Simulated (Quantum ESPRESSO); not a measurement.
# Near-edge structure at the Ag K edge of ScAg (Pm-3m), part 3 of 4

Aim: the near-edge shape at the Ag K edge of ScAg (Pm-3m), and what the core hole does to it.

Quantum ESPRESSO 7.5; X-ray absorption near-edge structure, plane-wave PAW PBEsol, one-electron final states by a Lanczos continued fraction.

So far. Step 7 (Spectrum with XCH, Ag atom 1): Main maxima below 30 eV (height): 11.0 eV (1.22) and 28.4 eV (1.48).  Step 8 (Spectrum with XCH, other settings, Ag atom 1): The first core-hole run, which has the sound setting, is the one that is kept.

## Step 10: Spectrum with FCH, Ag atom 1

Changed against the first core-hole run: core hole to FCH.

The input, xspectra.in:

```
&input_xspectra
   calculation='xanes_dipole', edge='K'
   prefix='x', outdir='tmp', xiabs=1, xe0=11.613
   xonly_plot=.false., x_save_file='xanes.sav'
   xniter=3000, xcheck_conv=20, xerror=0.005
   xcoordcrys=.false., xepsilon(1)=1, xepsilon(2)=0, xepsilon(3)=0
/
&plot
   xnepoint=501, xemin=-10, xemax=70, terminator=.true., cut_occ_states=.true.
   xgamma=0.4
/
&pseudos
   filecore='../Ag.wfc'
/
&cut_occ
   cut_desmooth=0.1, cut_stepl=0.05, cut_stepu=0.05, cut_ierror=1e-5
/
5 5 5 0 0 0
```

Run with:

```
$ OMP_NUM_THREADS=1 mpirun --oversubscribe --bind-to none -np 4 xspectra.x -nk 4 -in xspectra.in > xspectra.out
```

What it wrote:

```text
     [... banner and references ...]
Reading input_file

     calculation: xanes_dipole

     xepsilon  [cartesian coordinates]:   1.000000   0.000000   0.000000

     xonly_plot: FALSE
        => complete calculation: Lanczos + spectrum plot

     filecore (core-wavefunction file): ../Ag.wfc

     main plot parameters:
        cut_occ_states: TRUE
        gamma_mode:  constant
        -> using xgamma [eV]:  0.40
        xemin [eV]: -10.00
        xemax [eV]:  70.00
        xnepoint:  501
        xe0 [eV]:  11.613000 (energy zero read in input file)

[...]
x_save_file name:
     ->  xanes.sav
     x_save_file version:  2

     ... End STEP 1 ...

     ... Begin STEP 2 ...

     The spectrum is calculated using the following parameters:
        xe0 [eV]:   11.6130
        the occupied states are elimintate from the spectrum
        xemin [eV]: -10.00
        xemax [eV]:  70.00
        xnepoint:  501
        constant broadening parameter [eV]:    0.400
        Core level energy [eV]: -0.2551E+05
         (from electron binding energy of neutral atoms in X-ray data booklet)

     Cross-section successfully written in xanes.dat

     ... End STEP 2 ...

                                END JOB XSpectra
```

Elapsed: 1.7 min, on 4 MPI ranks of Intel Xeon 6975P-C (Granite Rapids), shared host; peak memory 0.24 GiB.

```csv
E (eV),first run,this run
-2.0,0.29,0.30
-1.0,0.35,0.36
0.0,0.42,0.43
1.0,0.49,0.50
2.0,0.56,0.56
3.0,0.63,0.63
4.0,0.71,0.71
5.0,0.81,0.80
6.0,0.91,0.90
7.0,1.02,1.01
8.0,1.11,1.10
9.0,1.18,1.17
10.0,1.21,1.21
11.0,1.22,1.22
12.0,1.21,1.22
13.0,1.19,1.20
14.0,1.17,1.18
15.0,1.14,1.15
16.0,1.13,1.14
17.0,1.13,1.14
18.0,1.16,1.15
19.0,1.19,1.19
20.0,1.23,1.22
21.0,1.26,1.26
22.0,1.29,1.29
23.0,1.32,1.32
24.0,1.36,1.36
25.0,1.40,1.40
26.0,1.44,1.44
27.0,1.47,1.47
28.0,1.48,1.48
29.0,1.48,1.49
30.0,1.46,1.47
31.0,1.44,1.45
32.0,1.43,1.44
```

The scaled spectrum changes by 1 % r.m.s. The highest intensity below 24 eV stays at 23.9 eV.

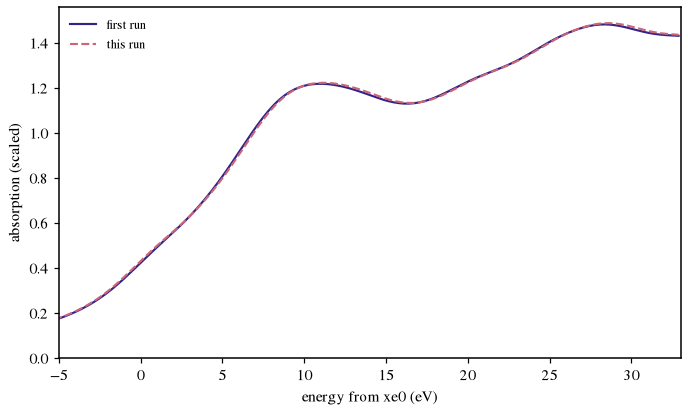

The effect of the change (core hole to FCH).

The photon energy of the zero moves by -0.07 eV.

## Step 11: The atom with a core hole

The transition-state run needs a data set with half a core electron removed.

The input, Ag.pbesol-n-kjpaw-1shch.ld1.in:

```
&input
   title='Ag', zed=47., rel=1, iswitch=3, dft='PBESOL',
   config='1s1.5 2s2 2p6 3s2 3p6 3d10 4s2 4p6 5s1.5 5p0 4d10'
/
&inputp
   file_pseudopw='Ag.pbesol-n-kjpaw-1shch.UPF', author='',
   lpaw=.true.,
   pseudotype=3,
   lloc=-1,
   rcloc=2.4,
   which_augfun='PSQ',
   rmatch_augfun_nc=.true.,
   nlcc=.true.,
   new_core_ps=.true.,
   rcore=1.8,
   tm=.true.,
   zval=11.5,
   lgipaw_reconstruction=.true., use_paw_as_gipaw=.true.
/
6
5S  1  0  1.50  0.00  1.60  2.20  0.0
5S  1  0  0.00  6.50  1.60  2.20  0.0
5P  2  1  0.00  0.00  1.60  2.20  0.0
5P  2  1  0.00  6.00  1.60  2.20  0.0
4D  3  2  10.00  0.00  1.60  1.70  0.0
4D  3  2  0.00  0.03  1.60  1.70  0.0
```

Run with:

```
$ ld1.x < Ag.pbesol-n-kjpaw-1shch.ld1.in > Ag.pbesol-n-kjpaw-1shch.ld1.out
```

What it wrote:

```text
     [... banner and references ...]
PAW data will be used for GIPAW calculation
     --------------------------- All-electron run ----------------------------

     Ag
     scalar relativistic calculation

     atomic number is 47.00
     dft =PBESOL   lsd =0 sic =0 latt =0  beta=0.20 tr2=1.0E-14
     Exchange-correlation= PBESOL
                           (   1   4  10   8   0   0   0)
     mesh =1237 r(mesh) =  99.46963 a.u. xmin = -7.00 dx = 0.01250
     1 Ry =  13.60569312 eV, c = 137.03599908

     n l     nl                  e(Ry)          e(Ha)          e(eV)
[...]
3 2     4D   1(10.00)       -0.70246       -0.70246        0.00000

     eps = 3.7E-15  iter =  3

     Etot =   -9691.637875 Ry,   -4845.818937 Ha, -131861.450785 eV
     Etotps =  -342.663697 Ry,    -171.331849 Ha,   -4662.177110 eV

     Ekin =     172.238183 Ry,      86.119092 Ha,    2343.419864 eV
     Encl =    -316.952085 Ry,    -158.476043 Ha,   -4312.352808 eV
     Ehrt =      79.828339 Ry,      39.914170 Ha,    1086.119884 eV
     Ecxc =    -277.778134 Ry,    -138.889067 Ha,   -3779.364051 eV
     (Ecc =      -6.236394 Ry,      -3.118197 Ha,     -84.850470 eV)

     ---------------------- End of pseudopotential test ----------------------
```

The job ended after 1.1 s (1 MPI rank; peak memory 0.13 GiB).

## Step 12: Supercell with HCH, Ag atom 1

The holes are 5.9 Å apart. Half a hole is Slater's transition state, a compromise that weakens the attraction.

Changed against the first core-hole run: core hole from full to half.

The input, scf.in:

```
&control
   calculation='scf', prefix='x', pseudo_dir='../pp', outdir='tmp', tprnfor=.true.
/
&system
   ibrav=0, nat=8, ntyp=3, nbnd=54
   ecutwfc=50, ecutrho=450
   occupations='smearing', smearing='mv', degauss=0.015
   tot_charge=0.5
/
&electrons
   conv_thr=8.0e-08, electron_maxstep=120
   mixing_beta=0.5
/
ATOMIC_SPECIES
Ag0 1.0 Ag.pbesol-n-kjpaw-1shch.UPF
Ag 1.0 Ag.pbesol-n-kjpaw.UPF
Sc 1.0 Sc.pbesol-spn-kjpaw.UPF
CELL_PARAMETERS angstrom
  3.41200000 3.41200000 3.41200000
  -3.41200000 3.41200000 -3.41200000
  -3.41200000 -3.41200000 3.41200000
ATOMIC_POSITIONS crystal
Ag0  0.00000000 0.00000000 0.00000000
Ag   0.00000000 0.50000000 0.50000000
Ag   0.50000000 0.00000000 0.50000000
Ag   0.50000000 0.50000000 0.00000000
Sc   0.50000000 0.00000000 0.00000000
Sc   0.50000000 0.50000000 0.50000000
Sc   0.00000000 0.00000000 0.50000000
Sc   0.00000000 0.50000000 0.00000000
K_POINTS automatic
5 5 5 0 0 0
```

Run with:

```
$ OMP_NUM_THREADS=1 mpirun --oversubscribe --bind-to none -np 4 pw.x -nk 4 -in scf.in > scf.out
```

What it wrote:

```text
     [... banner and references ...]
[banner, memory and clock lines left out]
using ibrav=0 with symmetry is DISCOURAGED, use correct ibrav instead

     G-vector sticks info

     bravais-lattice index     =            0
     lattice parameter (alat)  =      11.1678  a.u.
     unit-cell volume          =    1072.2194 (a.u.)^3
     number of atoms/cell      =            8
     number of atomic types    =            3
     number of electrons       =        88.00
     number of Kohn-Sham states=           54
     kinetic-energy cutoff     =      50.0000  Ry
     charge density cutoff     =     450.0000  Ry
     scf convergence threshold =      8.0E-08
     mixing beta               =       0.5000
     number of iterations used =            8  plain     mixing
     Exchange-correlation= SLA  PW   PSX  PSC
                           (   1   4  10   8   0   0   0)

     celldm(1)=  11.167823  celldm(2)=   0.000000  celldm(3)=   0.000000
     celldm(4)=   0.000000  celldm(5)=   0.000000  celldm(6)=   0.000000

     crystal axes: (cart. coord. in units of alat)
               a(1) = (   0.577350   0.577350   0.577350 )
               a(2) = (  -0.577350   0.577350  -0.577350 )
               a(3) = (  -0.577350  -0.577350   0.577350 )

     reciprocal axes: (cart. coord. in units 2 pi/alat)
               b(1) = ( -0.000000  0.866025  0.866025 )
               b(2) = ( -0.866025  0.866025  0.000000 )
               b(3) = ( -0.866025 -0.000000  0.866025 )

     PseudoPot. #1 for Ag:     Pseudo is Projector augmented-wave + core cor, Zval = 11.5

     PseudoPot. #2 for Ag:     Pseudo is Projector augmented-wave + core cor, Zval = 11.0

[...]
ethr =  1.47E-10,  avg # of iterations =  5.2

     End of self-consistent calculation

          k =-0.0000 0.0000 0.0000 (  6459 PWs)   bands (ev):

   -38.2483 -38.2250 -38.2250 -38.2250 -16.9967 -16.9967 -16.9967 -16.9965
   -16.9965 -16.9965 -16.8715 -16.8715 -16.8715 -16.8476 -16.8476 -16.8461
     4.7490   4.8537   4.8537   4.8537   4.9163   4.9163   6.0959   6.0959
     6.1485   6.1559   6.1559   6.1559   6.6084   6.6084   6.6084   6.9157
     6.9157   6.9157   7.1530   7.1530   7.5571   9.7084   9.7817   9.7817
    11.5165  11.5165  11.5165  11.7053  11.7053  11.7053  12.1654  12.1654
    12.4844  12.4844  12.4844  13.8677  13.8680  13.8684

     [... bands of 9 further k-points ...]

     the Fermi energy is    11.6168 ev

!    total energy              =   -2014.64562728 Ry
     total all-electron energy =    -47680.745688 Ry
     estimated scf accuracy    <       0.00000003 Ry
     smearing contrib. (-TS)   =      -0.00034685 Ry
     internal energy E=F+TS    =   -2014.64528043 Ry

     The total energy is F=E-TS. E is the sum of the following terms:
     one-electron contribution =    -136.79150863 Ry
     hartree contribution      =     140.92086986 Ry
     xc contribution           =    -157.55670018 Ry
     ewald contribution        =    -552.63726378 Ry
     one-center paw contrib.   =   -1308.58067771 Ry

     convergence has been achieved in  12 iterations

     Forces acting on atoms (cartesian axes, Ry/au):

     atom    1 type  1   force =     0.00000000   -0.00000000   -0.00000000
     atom    2 type  2   force =    -0.00000000    0.00000000    0.00000000
     atom    3 type  2   force =    -0.00000000    0.00000000    0.00000000
[...]
atom    7 type  3   force =     0.00000000   -0.00000000   -0.00000000
     atom    8 type  3   force =     0.00000000   -0.00000000   -0.00000000

     Total force =     0.000000     Total SCF correction =     0.000000

     XML data file, charge density, pseudopotentials, collected wavefunctions
```

It took 54 s on 4 MPI ranks; peak memory 0.29 GiB; 3.6 min of CPU time.

Energy with the hole: -648729.594 eV, cores included.

## Step 13: Spectrum with HCH, Ag atom 1

Changed against the first core-hole run: core hole from full to half.

Changes to xspectra.in since step 10:

```diff
@@ -2,3 +2,3 @@
    calculation='xanes_dipole', edge='K'
-   prefix='x', outdir='tmp', xiabs=1, xe0=11.613
+   prefix='x', outdir='tmp', xiabs=1, xe0=11.6168
    xonly_plot=.false., x_save_file='xanes.sav'
```

Run with:

```
$ OMP_NUM_THREADS=1 mpirun --oversubscribe --bind-to none -np 4 xspectra.x -nk 4 -in xspectra.in > xspectra.out
```

What it wrote:

```text
     [... banner and references ...]
Reading input_file

     calculation: xanes_dipole

     xepsilon  [cartesian coordinates]:   1.000000   0.000000   0.000000

     xonly_plot: FALSE
        => complete calculation: Lanczos + spectrum plot

     filecore (core-wavefunction file): ../Ag.wfc

     main plot parameters:
        cut_occ_states: TRUE
        gamma_mode:  constant
        -> using xgamma [eV]:  0.40
        xemin [eV]: -10.00
        xemax [eV]:  70.00
        xnepoint:  501
        xe0 [eV]:  11.616800 (energy zero read in input file)

[...]
x_save_file name:
     ->  xanes.sav
     x_save_file version:  2

     ... End STEP 1 ...

     ... Begin STEP 2 ...

     The spectrum is calculated using the following parameters:
        xe0 [eV]:   11.6168
        the occupied states are elimintate from the spectrum
        xemin [eV]: -10.00
        xemax [eV]:  70.00
        xnepoint:  501
        constant broadening parameter [eV]:    0.400
        Core level energy [eV]: -0.2551E+05
         (from electron binding energy of neutral atoms in X-ray data booklet)

     Cross-section successfully written in xanes.dat

     ... End STEP 2 ...

                                END JOB XSpectra
```

Wall time 1.7 min (4 MPI ranks); peak memory 0.24 GiB; 6.9 min of CPU time.

```
E (eV)  first run  this run
  -2.0       0.29      0.30
  -1.0       0.35      0.36
   0.0       0.42      0.43
   1.0       0.49      0.50
   2.0       0.56      0.56
   3.0       0.63      0.62
   4.0       0.71      0.69
   5.0       0.81      0.78
   6.0       0.91      0.87
   7.0       1.02      0.98
   8.0       1.11      1.08
   9.0       1.18      1.16
  10.0       1.21      1.21
  11.0       1.22      1.23
  12.0       1.21      1.23
  13.0       1.19      1.22
  14.0       1.17      1.20
  15.0       1.14      1.17
  16.0       1.13      1.15
  17.0       1.13      1.15
  18.0       1.16      1.17
  19.0       1.19      1.20
  20.0       1.23      1.23
  21.0       1.26      1.26
  22.0       1.29      1.29
  23.0       1.32      1.32
  24.0       1.36      1.36
  25.0       1.40      1.40
  26.0       1.44      1.45
  27.0       1.47      1.48
  28.0       1.48      1.50
  29.0       1.48      1.51
  30.0       1.46      1.50
  31.0       1.44      1.48
  32.0       1.43      1.47
```

The scaled spectrum changes by 2 % r.m.s. The highest intensity below 24 eV stays at 23.9 eV.

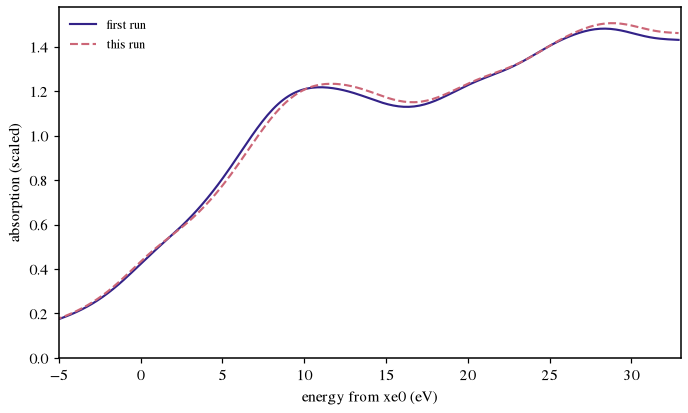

The effect of the change (core hole from full to half).

## Step 14: Reference energy of the supercell

The cell and mesh change for the next run, so it gets a reference energy of its own.

The input, scf.in:

```
&control
   calculation='scf', prefix='x', pseudo_dir='../pp', outdir='tmp', tprnfor=.true.
/
&system
   ibrav=0, nat=4, ntyp=2, nbnd=27
   ecutwfc=50, ecutrho=450
   occupations='smearing', smearing='mv', degauss=0.015
/
&electrons
   conv_thr=4.0e-08, electron_maxstep=120
   mixing_beta=0.5
/
ATOMIC_SPECIES
Ag 1.0 Ag.pbesol-n-kjpaw.UPF
Sc 1.0 Sc.pbesol-spn-kjpaw.UPF
CELL_PARAMETERS angstrom
  3.41200000 0.00000000 3.41200000
  0.00000000 3.41200000 3.41200000
  0.00000000 -3.41200000 3.41200000
ATOMIC_POSITIONS crystal
Ag   0.00000000 0.00000000 0.00000000
Ag   0.00000000 0.50000000 0.50000000
Sc   0.50000000 0.25000000 0.75000000
Sc   0.50000000 0.75000000 0.25000000
K_POINTS automatic
7 7 7 0 0 0
```

Run with:

```
$ OMP_NUM_THREADS=1 mpirun --oversubscribe --bind-to none -np 4 pw.x -nk 4 -in scf.in > scf.out
```

What it wrote:

```text
     [... banner and references ...]
[banner, memory and clock lines left out]
Found identity + (  0.0000 -0.5000 -0.5000) symmetry
     This is a supercell, fractional translations are disabled
     using ibrav=0 with symmetry is DISCOURAGED, use correct ibrav instead

     G-vector sticks info

     bravais-lattice index     =            0
     lattice parameter (alat)  =       9.1185  a.u.
     unit-cell volume          =     536.1097 (a.u.)^3
[...]
convergence has been achieved in  11 iterations

     Forces acting on atoms (cartesian axes, Ry/au):

     atom    1 type  1   force =    -0.00000000    0.00000000   -0.00000000
     atom    2 type  1   force =    -0.00000000    0.00000000   -0.00000000
     atom    3 type  2   force =    -0.00000000    0.00000000    0.00000000
     atom    4 type  2   force =     0.00000000   -0.00000000    0.00000000

     Total force =     0.000000     Total SCF correction =     0.000000

     XML data file, charge density, pseudopotentials, collected wavefunctions
[key lines of the parts left out:]
!    total energy              =   -1010.81326350 Ry
the Fermi energy is    11.5909 ev
```

Wall time 21 s (4 MPI ranks); peak memory 0.16 GiB.

Reference energy: -330725.575 eV with the cores included.

## Step 15: Supercell with XCH, Ag atom 1

A smaller cell brings the holes closer; here they are 4.8 Å apart.

Changed against the first core-hole run: supercell atoms from 8 to 4.

Changes to scf.in since step 14:

```diff
@@ -4,3 +4,3 @@
 &system
-   ibrav=0, nat=4, ntyp=2, nbnd=27
+   ibrav=0, nat=4, ntyp=3, nbnd=28
    ecutwfc=50, ecutrho=450
@@ -13,2 +13,3 @@
 ATOMIC_SPECIES
+Ag0 1.0 Ag.pbesol-n-kjpaw-1sch.UPF
 Ag 1.0 Ag.pbesol-n-kjpaw.UPF
@@ -20,3 +21,3 @@
 ATOMIC_POSITIONS crystal
-Ag   0.00000000 0.00000000 0.00000000
+Ag0  0.00000000 0.00000000 0.00000000
 Ag   0.00000000 0.50000000 0.50000000
```

What it wrote:

```text
     [... banner and references ...]
[banner, memory and clock lines left out]
using ibrav=0 with symmetry is DISCOURAGED, use correct ibrav instead

     G-vector sticks info

     bravais-lattice index     =            0
     lattice parameter (alat)  =       9.1185  a.u.
     unit-cell volume          =     536.1097 (a.u.)^3
     number of atoms/cell      =            4
     number of atomic types    =            3
[...]
convergence has been achieved in  10 iterations

     Forces acting on atoms (cartesian axes, Ry/au):

     atom    1 type  1   force =    -0.00000000   -0.00000000    0.00000000
     atom    2 type  2   force =     0.00000000   -0.00000000    0.00000000
     atom    3 type  3   force =    -0.00000000   -0.00000000   -0.00000000
     atom    4 type  3   force =     0.00000000    0.00000000    0.00000000

     Total force =     0.000000     Total SCF correction =     0.000000

     XML data file, charge density, pseudopotentials, collected wavefunctions
[key lines of the parts left out:]
!    total energy              =    -997.75943648 Ry
the Fermi energy is    11.9252 ev
```

The job ended after 20 s (4 MPI ranks; peak memory 0.17 GiB; 78 s of CPU time).

Energy with the hole: -305118.898 eV, cores included.

## Step 16: Spectrum with XCH, Ag atom 1

Changed against the first core-hole run: supercell atoms from 8 to 4.

Changes to xspectra.in since step 13:

```diff
@@ -2,3 +2,3 @@
    calculation='xanes_dipole', edge='K'
-   prefix='x', outdir='tmp', xiabs=1, xe0=11.6168
+   prefix='x', outdir='tmp', xiabs=1, xe0=11.9252
    xonly_plot=.false., x_save_file='xanes.sav'
@@ -17,2 +17,2 @@
 /
-5 5 5 0 0 0
+7 7 7 0 0 0
```

Run with:

```
$ OMP_NUM_THREADS=1 mpirun --oversubscribe --bind-to none -np 4 xspectra.x -nk 4 -in xspectra.in > xspectra.out
```

What it wrote:

```text
     [... banner and references ...]
Reading input_file

     calculation: xanes_dipole

     xepsilon  [cartesian coordinates]:   1.000000   0.000000   0.000000

     xonly_plot: FALSE
        => complete calculation: Lanczos + spectrum plot

     filecore (core-wavefunction file): ../Ag.wfc

     main plot parameters:
        cut_occ_states: TRUE
        gamma_mode:  constant
        -> using xgamma [eV]:  0.40
        xemin [eV]: -10.00
        xemax [eV]:  70.00
        xnepoint:  501
        xe0 [eV]:  11.925200 (energy zero read in input file)

[...]
x_save_file name:
     ->  xanes.sav
     x_save_file version:  2

     ... End STEP 1 ...

     ... Begin STEP 2 ...

     The spectrum is calculated using the following parameters:
        xe0 [eV]:   11.9252
        the occupied states are elimintate from the spectrum
        xemin [eV]: -10.00
        xemax [eV]:  70.00
        xnepoint:  501
        constant broadening parameter [eV]:    0.400
        Core level energy [eV]: -0.2551E+05
         (from electron binding energy of neutral atoms in X-ray data booklet)

     Cross-section successfully written in xanes.dat

     ... End STEP 2 ...

                                END JOB XSpectra
```

The job ended after 88 s (4 MPI ranks; peak memory 0.15 GiB; 5.8 min of CPU time).

```
E (eV)  first run  this run
  -2.0       0.29      0.29
  -1.0       0.35      0.35
   0.0       0.42      0.42
   1.0       0.49      0.49
   2.0       0.56      0.56
   3.0       0.63      0.63
   4.0       0.71      0.71
   5.0       0.81      0.81
   6.0       0.91      0.91
   7.0       1.02      1.02
   8.0       1.11      1.11
   9.0       1.18      1.18
  10.0       1.21      1.21
  11.0       1.22      1.21
  12.0       1.21      1.20
  13.0       1.19      1.18
  14.0       1.17      1.16
  15.0       1.14      1.14
  16.0       1.13      1.13
  17.0       1.13      1.14
  18.0       1.16      1.17
  19.0       1.19      1.20
  20.0       1.23      1.23
  21.0       1.26      1.26
  22.0       1.29      1.28
  23.0       1.32      1.31
  24.0       1.36      1.35
  25.0       1.40      1.40
  26.0       1.44      1.44
  27.0       1.47      1.47
  28.0       1.48      1.48
  29.0       1.48      1.47
  30.0       1.46      1.46
  31.0       1.44      1.44
  32.0       1.43      1.43
```

The scaled spectrum changes by 0 % r.m.s. The highest intensity below 24 eV stays at 23.9 eV.

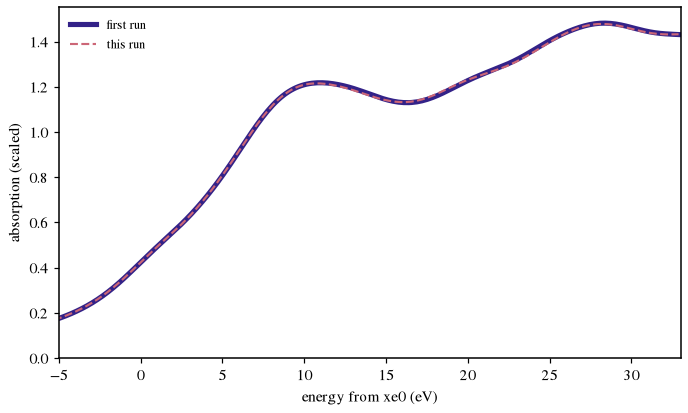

The effect of the change (supercell atoms from 8 to 4).

The photon energy of the zero moves by +0.01 eV.

(Part 3 of 4 ends here.)

[Banner, clock and machine lines of the logs are left out without a mark of their own.]

[Logs are printed without paths, hosts, clocks, repeated set-up lines and the standing remarks that a program may print on its own settings, such as how far it seeks lower states.]

[Hosts, paths, dates, database ids (printed as entryN), source tags and the programs' standing remarks are cut or masked in the printed files.]

[Lists of maxima count a maximum above −3 eV only where it reaches 4 % of the highest in the window and stands out from its surroundings by 2 % of it (1.5 % where it reaches 55 %); shoulders and weaker maxima are passed over, and of the rest the first, up to two pre-edge ones and the few strongest are named.]
